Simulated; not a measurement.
# Charge state +1 of V_Li in LiNbF6 (R-3), part 2 of 2

One charge state (+1) of a vacancy in LiNbF6 (R-3), run in a cell of 64 host atoms with 1 Li taken out.

Plane-wave PAW DFT, PBEsol and r2SCAN; relaxation and single points of a defect supercell at fixed charge in a uniform background.

So far: Set-up; Relaxing the atoms, PBEsol.

In doubt: warnings of the run leave room for a lower electronic state (step 2), so energies may not be the lowest and differences between runs may mislead.

### Step 2. Relaxing the atoms, PBEsol (continued)

Level of this step: plane-wave PAW DFT, PBEsol; relaxation of all atoms of a defect supercell at fixed charge in a uniform background.

Relaxation path:

```
step  energy less that of the first step (eV)  largest force component (eV/Å)
   1                                   0.0000                          1.9637
   2                                  -0.4930                          1.0449
   3                                  -0.5570                          0.1935
   4                                  -0.6467                          0.0809
   5                                  -0.6538                          0.0414
   6                                  -0.6550                          0.0128
```

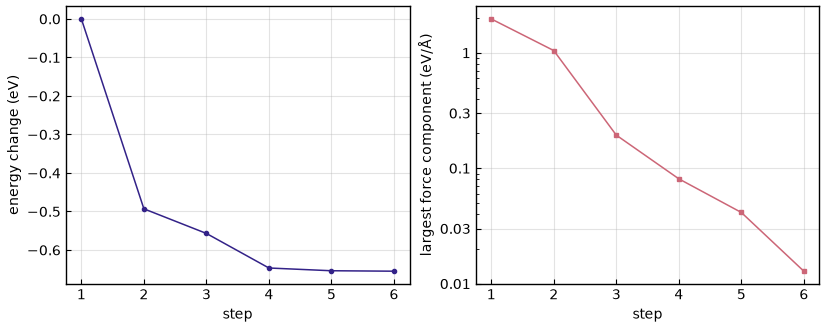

Energy and largest force along the relaxation.

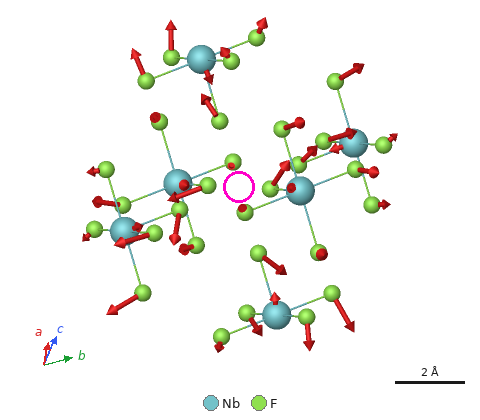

Displacements in the relaxation from the typed sites near the centre, exaggerated, the mean shift taken out; the longest in the cell stands for 0.05 Å. A ring marks the centre wherever it is empty.

The atoms that moved most (Å, from the sites as typed, ahead of the random displacement, the mean shift of all atoms taken out):

```
atom      dx      dy      dz  length
 F26   0.009  -0.039  -0.029   0.050
 F13   0.003   0.044  -0.016   0.047
 F38   0.035   0.019  -0.023   0.046
  F5   0.026   0.020  -0.029   0.044
 F47   0.001   0.029   0.032   0.043
 F61  -0.032   0.024  -0.014   0.042
 F14   0.019  -0.007  -0.037   0.042
 F11   0.008   0.008   0.039   0.041
```

The largest force component ends at 0.0128 eV/Å, within the tolerance of 0.02 eV/Å. The energy fell by 0.66 eV, counted from the randomly displaced start.

Neighbours of the ideal centre at the end:

```
atom  distance (Å)
 F10         2.046
 F12         2.056
 F11         2.056
 F15         2.058
 F14         2.060
 F13         2.069
Nb17         3.904
Nb33         3.914
Nb57         3.914
Nb25         3.916
 Nb2         3.918
Nb41         3.927
```

### Step 3. Single point on the relaxed structure

The relaxed structure is kept and the sampling changed to a 2×2×2 shifted mesh. This run also reports how far each state near the gap is spread, and the spin density at the nuclei.

The sampling is now a 2×2×2 shifted mesh.

Input file qp1_M2.point/input.yaml:

```yaml
crystal:
  checkpoint: "../qp1_M2.relax.run"
  host: checkpoint
total_charge: 1
basis:
  ecutwfc: 420
  xc_grid: 2
hamiltonian:
  xc: pbesol
kpoints:
  mp_grid: { grid: [2, 2, 2], shift: [0.5, 0.5, 0.5] }
magnetization:
  spin_polarized: true
  initial_magnetization: 2
  spin_locking: { lock_magnetization: hard }
scf:
  occupations: { method: fermi_dirac, width: 0.01 }
  max_iter: 100
output:
  forces: true
  eigenvalues: true
  charged_corrections:
    epsilon: 2.11
    static_epsilon: 6.37
    defect_position: [0.25, 0.25, 0.75]
  eigenstates: { localisation: true }
  populations: true
  efg: {}
checkpoint:
  read: "../qp1_M2.relax.run"
  write: "../qp1_M2.point.run"
  compress: false
  write_wavefunctions: false
  write_every: 100000
```

Run with:

```sh
$ dft run input.yaml --threads 4 --pin off --max-ram 7536MiB --backend cpu --events-out ev --progress --plain --runs-dir out
```

Numbers of over 12 decimals in the logs are rounded to 6 here.

What it wrote:

```text
[...]
crystal.checkpoint: the structure is that of <dir>, a `relax` run, at its step 6: its result, under pbesol at a charge of 1 e; 63 atoms read, 0 with a starting moment; crystal.structure_sha256 for this input is
Nb: output.efg is read without spin–orbit coupling, which moves field gradients at and beside such atoms by some per cent and up to a factor of two; PAW files take it under magnetization.noncollinear and magnetization.spin_orbit
[...]
Crystal: 63 atoms, lattice volume = 972.017 Å³
Basis set: ecut = 420 eV, 18907 PW (Γ), exchange–correlation on 150×150×150 points (8 copies of the dense FFT grid, shifted against one another)
Bands: 294, of which v1, the nominal top of the filled ones, is band 230 counted from 1 (229 counted from 0)
Symmetry: 1 space group operations
[...]
k-points: 4 of 8 (time reversal used)
[...]
Stability of the state it starts from, as read at its close in the collinear treatment: not read negative (Ritz values of 1 − χ₀K, real part plus size of imaginary part, from 0.49 to 0.80, by its mixing steps under no symmetry); [...]
Starting moments: Σ|m| = 2 μB on 63 of 63 sites; this step starts from the density that it was given
[...]
iter 1 solved again at ethr=6.45e-5 eV; its pass at ethr=3.10e-3 eV (dr2=2.97e-1 eV) is discarded
[...]
SCF iter  18: F=-75864.385530 eV  HF=-75864.385530 eV  |F-HF|=9.60e-10  |Δ(HF+E_count)|=   1.89e-9  Δρ=3.43e-7 (↑1.76e-7 ↓3.43e-7)  dr2=2.28e-9  dr2_m=2.15e-10  M=2.000 μB ∫|m|=2.303 μB  ethr=1.03e-12  ⟨swp⟩=2.0  Hψ=4220  notcnv=0
SCF 1 converged in 18 iterations: F = -75864.385530 eV  dr2 = 2.28e-9
[...]
SCF converged after 18 iterations
[...]
Magnetization: 2.0000 μB (231.0000 up, 229.0000 down)
Absolute magnetization: 2.3031 μB (∫|ρ↑−ρ↓|, with the PAW one-centre terms)
[...]
Per-site moments (μB) at R_I (Å): [(-0.000286376, 0.834350), (-0.00724638, 0.766495), (0.038564, 0.786141), [... 60 left out ...]
Free energy (F): -75864.385530 eV
[...]
Internal energy: -75864.373196 eV  (E = F + TS)
E sigma→0 (E₀):  -75864.379363 eV
Entropy (-TS):   -0.012335 eV (-0.196 meV/atom)
Fermi energy:    -1.281151 (↑ 1.439776, ↓ -1.281151) eV
[...]
--- Forces (eV/Å), atoms counted from 1 ---
  atom   1  Li     0.00273237     0.00094055    -0.00110600
  atom   2  Nb     0.02249038     0.01775982     0.00521020
  [... 7 atoms left out ...]
  atom  10  F     -0.02435483    -0.02400569     0.01932034
  atom  11  F     -0.00708037     0.03161283     0.01909699
  atom  12  F      0.03301200    -0.00485511     0.02603895
  atom  13  F      0.03084320     0.00692462    -0.02289917
  atom  14  F     -0.00654637    -0.03334312    -0.02159358
  atom  15  F     -0.02265643     0.02552599    -0.02007608
  [... 1 atom left out ...]
  atom  17  Nb     0.00165972     0.03644750     0.00164299
  [... 7 atoms left out ...]
  atom  25  Nb     0.00100871    -0.04400899    -0.00119658
  [... 7 atoms left out ...]
  atom  33  Nb    -0.03190308    -0.02748829    -0.00987091
  [... 23 atoms left out ...]
  atom  57  Nb     0.02270624    -0.02088839     0.00052846
  [... 6 atoms left out ...]
  max |Σ_I F_I| component: 8.74e-6 eV/Å
--- PAW observables at the nuclei: V_zz in 10²¹ V/m², potentials from the cell's mean, atoms counted from 1 ---
  [... 18 lines on atoms farther from the defect left out ...]
  atom  10  F  V_zz =    +0.239246   η = 0.3394   by run symmetry: allowed
            electrostatic potential = -732.481003 V   contact ρ = 3112.085128 e/Å³   contact ρ_s (e/Å³): all electrons +0.005956, valence +0.115518
  atom  11  F  V_zz =    +0.242419   η = 0.3435   by run symmetry: allowed
[...]
atom  12  F  V_zz =    +0.243206   η = 0.4042   by run symmetry: allowed
[...]
atom  13  F  V_zz =    +0.244112   η = 0.4106   by run symmetry: allowed
[...]
atom  14  F  V_zz =    +0.239612   η = 0.3235   by run symmetry: allowed
[...]
atom  15  F  V_zz =    +0.237489   η = 0.3465   by run symmetry: allowed
[...]
atom  17  Nb V_zz =    -2.269528   η = 0.0177   by run symmetry: allowed
[...]
atom  25  Nb V_zz =    -2.278562   η = 0.0117   by run symmetry: allowed
[...]
atom  33  Nb V_zz =    -2.269581   η = 0.0107   by run symmetry: allowed
[...]
atom  57  Nb V_zz =    -2.291651   η = 0.0192   by run symmetry: allowed
[...]
--- Charged-cell corrections in eV (Makov–Payne, q = +1.000 e, ε = 2.110 of the electrons, 6.370 with the ions) ---
[...]
E_corr1          = +0.994919  (monopole, q²α_M/2εL)
  F Makov-Payne    = n/a  (the rows are of the electrons' constant alone; dft place-levels tells what screens the charge)
[...]
--- Band table (eV; the first three rows and the last of 8) ---
[...]
[... further k-points left out ...]
--- Löwdin populations: 63 sites ---
  site symbol       q [e]    m [muB]
     0     Li      2.2388    -0.0006
     1     Nb     11.0517    -0.0215
  [... 7 atoms left out ...]
     9      F      7.2841     0.0645
    10      F      7.2843     0.0645
    11      F      7.2841     0.0648
    12      F      7.2843     0.0646
    13      F      7.2841     0.0647
    14      F      7.2842     0.0648
  [... 1 atom left out ...]
    16     Nb     11.0517    -0.0215
  [... 7 atoms left out ...]
    24     Nb     11.0517    -0.0215
  [... 7 atoms left out ...]
    32     Nb     11.0517    -0.0215
  [... 23 atoms left out ...]
    56     Nb     11.0517    -0.0215
  [... 6 atoms left out ...]
  spilling = 0.004260 (of n_electrons = 460.000000)
```

Run time: 4.2 min. Hardware: 4 threads of Arm Neoverse V1, shared host; peak memory 5.4 GiB.

Under PBEsol at a 2×2×2 shifted mesh the largest force component on this structure is 0.04 eV/Å.

From eigenstates.tsv, first k-point; energies on the run's zero. The participation number counts the atoms that a state is spread over, of 63; bands count from 0.

```
spin  band  energy (eV)  occupation  participation  largest share on  share
down   222       -1.399        1.00           39.0               F54   0.04
down   223       -1.392        1.00           38.2               F52   0.04
down   224       -1.364        1.00           38.2               F14   0.04
down   225       -1.293        0.77           27.8                F4   0.06
down   226       -1.293        0.77           27.7               F42   0.05
down   227       -1.289        0.69           30.7                F4   0.05
down   228       -1.223        0.00           30.7               F54   0.05
down   229       -1.221        0.00           30.7               F52   0.05
down   230       -1.218        0.00           31.6               F53   0.05
down   231        4.219        0.00           16.0               Nb9   0.13
down   232        4.226        0.00           15.2               Nb9   0.14
  up   225       -1.364        1.00           31.2               F51   0.05
  up   226       -1.362        1.00           31.3               F52   0.05
  up   227       -1.360        1.00           35.7               F50   0.04
  up   228       -1.344        1.00           26.0               F59   0.06
  up   229       -1.344        1.00           26.1               F21   0.06
  up   230       -1.338        1.00           33.3                F4   0.04
  up   231        4.216        0.00           15.9               Nb9   0.13
  up   232        4.223        0.00           15.1               Nb9   0.14
  up   233        4.224        0.00           15.1               Nb9   0.14
  up   234        4.249        0.00           15.0               Nb2   0.10
  up   235        4.291        0.00           13.8              Nb33   0.11
```

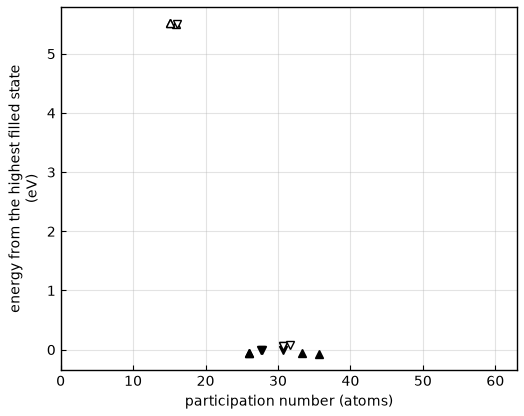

States next to the filling edge at the first k-point: energy against spread. Filled marks are occupied, open marks empty; triangles up and down are the spins.

Valence electrons by atom (Löwdin), nearest atoms first, with the excess over far atoms of the same element, which can also hold differences between inequivalent host sites (the log counts sites from 0):

```
atom  distance from the centre (Å)  electrons  excess
 F10                          2.05      7.284  -0.106
 F12                          2.06      7.284  -0.106
 F11                          2.06      7.284  -0.105
 F15                          2.06      7.284  -0.105
 F14                          2.06      7.284  -0.106
 F13                          2.07      7.284  -0.105
Nb17                          3.90     11.052   0.002
Nb33                          3.91     11.052   0.002
```

The largest moments in the atoms' spheres: F53 0.08, F54 0.08, F52 0.08, F50 0.08, F55 0.08, F51 0.08 μB.

Contact couplings A = (2/3) μ0 ge μB gN μN ρs / (2S h), for each element's most abundant magnetic isotope:

```
atom  isotope  distance from the centre (Å)  contact spin density (e/Å³)  A (MHz)
Nb25     93Nb                          3.92                      -0.0814     -6.6
Nb57     93Nb                          3.91                      -0.0813     -6.6
Nb41     93Nb                          3.93                      -0.0813     -6.6
Nb33     93Nb                          3.91                      -0.0813     -6.6
Nb17     93Nb                          3.90                      -0.0813     -6.6
 Nb2     93Nb                          3.92                      -0.0813     -6.6
 F53      19F                          5.84                       0.0135      4.2
 F54      19F                          5.85                       0.0135      4.2
 F50      19F                          5.86                       0.0135      4.2
 F52      19F                          5.85                       0.0135      4.2
```

### Step 4. Single point on the relaxed structure, r2SCAN

r2SCAN on the same structure is run to see how far the result rests on the functional, though not on the errors that semilocal functionals share; the sampling changes too, to one point at (¼, ¼, ¼), so differences hold both changes.

The sampling is now one point at (¼, ¼, ¼).

Input file qp1_M2.r2scan/input.yaml:

```yaml
crystal:
  checkpoint: "../qp1_M2.relax.run"
  host: checkpoint
total_charge: 1
basis:
  ecutwfc: 500
  xc_grid: 2
hamiltonian:
  xc: r2scan
kpoints:
  mp_grid: { grid: [1, 1, 1], shift: [0.25, 0.25, 0.25] }
magnetization:
  spin_polarized: true
  initial_magnetization: 2
  spin_locking: { lock_magnetization: hard }
scf:
  occupations: { method: fermi_dirac, width: 0.01 }
  max_iter: 100
output:
  forces: true
  eigenvalues: true
  charged_corrections:
    epsilon: 2.11
    static_epsilon: 6.37
    defect_position: [0.25, 0.25, 0.75]
checkpoint:
  write: "../qp1_M2.r2scan.run"
  compress: false
  write_wavefunctions: false
  write_every: 100000
```

What it wrote:

```text
[...]
Warning: This run holds its total moment fixed (magnetization.spin_locking.lock_magnetization: hard) and mixes its density by anderson or broyden (scf.mixing.algorithm, typed or taken by auto). [...]
[...]
Crystal: 63 atoms, lattice volume = 972.017 Å³
Basis set: ecut = 500 eV, 24693 PW (Γ), exchange–correlation on 180×180×180 points (8 copies of the dense FFT grid, shifted against one another)
Bands: 294, of which v1, the nominal top of the filled ones, is band 230 counted from 1 (229 counted from 0)
Symmetry: 1 space group operations
[...]
k-points: 1
[...]
Starting moments: Σ|m| = 2 μB on 63 of 63 sites
[...]
--- Forces (eV/Å), atoms counted from 1 ---
  atom   1  Li     0.00230976     0.00117706    -0.00088916
  atom   2  Nb     0.01835411     0.01840340     0.02781566
  [... 7 atoms left out ...]
  atom  10  F      0.06164920     0.02577093    -0.05075350
  atom  11  F     -0.00561251    -0.06945455    -0.04877378
  atom  12  F     -0.05390137     0.04228167    -0.04614580
  atom  13  F     -0.05626039    -0.04084462     0.04795964
  atom  14  F     -0.00599090     0.06734041     0.04644224
  atom  15  F      0.06298821    -0.02472937     0.05154137
  [... 1 atom left out ...]
  atom  17  Nb     0.00495166     0.03296839    -0.02102828
  [... 7 atoms left out ...]
  atom  25  Nb     0.00492202    -0.03905302     0.01959300
  [... 7 atoms left out ...]
  atom  33  Nb    -0.02986837    -0.01833936    -0.02804250
  [... 23 atoms left out ...]
  atom  57  Nb     0.01773025    -0.02124707    -0.02284911
  [... 6 atoms left out ...]
  max |Σ_I F_I| component: 1.25e-3 eV/Å
[...]
E_corr1          = +0.994919  (monopole, q²α_M/2εL)
[...]
--- Band table (eV) ---
[...]
[key lines of the parts left out:]
SCF converged after 20 iterations
Magnetization: 2.0000 μB (231.0000 up, 229.0000 down)
Free energy (F): -76879.769145 eV
Fermi energy:    -1.757661 (↑ 1.195307, ↓ -1.757681) eV
```

Elapsed: 2.6 min, on 4 threads; peak memory 4.2 GiB.

Under r2SCAN at one point at (¼, ¼, ¼) the largest force component on this structure is 0.09 eV/Å. Filled and empty levels lie 0.00 eV apart, against 0.00 eV under PBEsol at the same k-points.

The largest moments in the atoms' spheres: F53 0.09, F54 0.09, F52 0.09, F50 0.09, F55 0.09, F51 0.09 μB.

From the caveats of place-levels on the PBEsol run of this state at a 2×2×2 shifted mesh, each cut to its opening words:

- charge +1 (2 μB): it parts from the run at its places by a charge that spreads by about 4.2 Å along one vector (1.6 Å or more is wide), by its potential at epsilon 2.11, taken [...]
- charge +1 (2 μB): a band-filling correction moves a carrier to the host's band edge, which changes its energy by -0.208 eV

### Step 5. What came out

```
charge                                                                 : +1
total moment                                                           : 2.00 μB, locked in the input
energy gained in the first finished relaxation of this state as set up : 0.66 eV, from the randomly displaced start
largest displacement from the ideal sites (PBEsol)                     : 0.05 Å
atoms nearest to the centre (PBEsol)                                   : F 2.05, F 2.06, F 2.06, F 2.06, F 2.06, F 2.07 Å
states at the filling edge                                             : filled in part
largest moment in an atom's sphere                                     : 0.08 μB on F53; 5 others come within a tenth of that
largest moment in an atom's sphere                                     : 0.09 μB on F53; 5 others come within a tenth of that
```

**Reading.** At charge +1 the cell relaxes by 0.66 eV from its start (a figure that depends in part on that start) in its first finished relaxation; after the last one (PBEsol) atoms stand up to 0.05 Å from the ideal sites. place-levels (PBEsol) holds charge +1 at 2 μB (lowest) and 0 μB (0.03 eV over the lowest), and puts (+1/0) at 0.00 eV (with band filling) above the valence top, with a gap of 5.46 eV. The energy fell by 0.655 eV from the randomly displaced start; against the sites as typed, F26 ends farthest off, by 0.05 Å, once the mean shift is taken out. Against a neutral run at the same places, place-levels reads the difference in charge as wide (4.22 Å where it is widest against the cell, wide from 1.57 Å); the carrier so read can be that of either run. Under PBEsol at a 2×2×2 shifted mesh, some levels at the filling edge are filled in part, under a smearing of 0.01 eV. Under PBEsol at a 2×2×2 shifted mesh, the place-levels run that reads this state adds a band-filling term of -0.21 eV, which it does where it finds carriers beyond a band edge of the host. Under PBEsol the spin or a carrier reads as spread out; as far as it is, those hyperfine couplings shrink as the cell grows and aren't those of a centre alone. Under r2SCAN at one point at (¼, ¼, ¼), the place-levels run that reads this state adds a band-filling term of -0.19 eV, which it does where it finds carriers beyond a band edge of the host. Keep in mind: PBEsol makes the gap too small and tends to spread out bound carriers.

[Logs are printed without paths, hosts, clocks, repeated set-up lines and the standing remarks that a program may print on its own settings, such as how far it seeks lower states.]

[Hosts, paths, dates, database ids (printed as entryN), source tags and the programs' standing remarks are cut or masked in the printed files.]

[A defect's name tells the site on which it was built; relaxed atoms can leave that site.]

[For some hosts the program warned that the k-mesh of the response run may be too coarse for force constants and the static dielectric constant; such warnings are not shown here.]
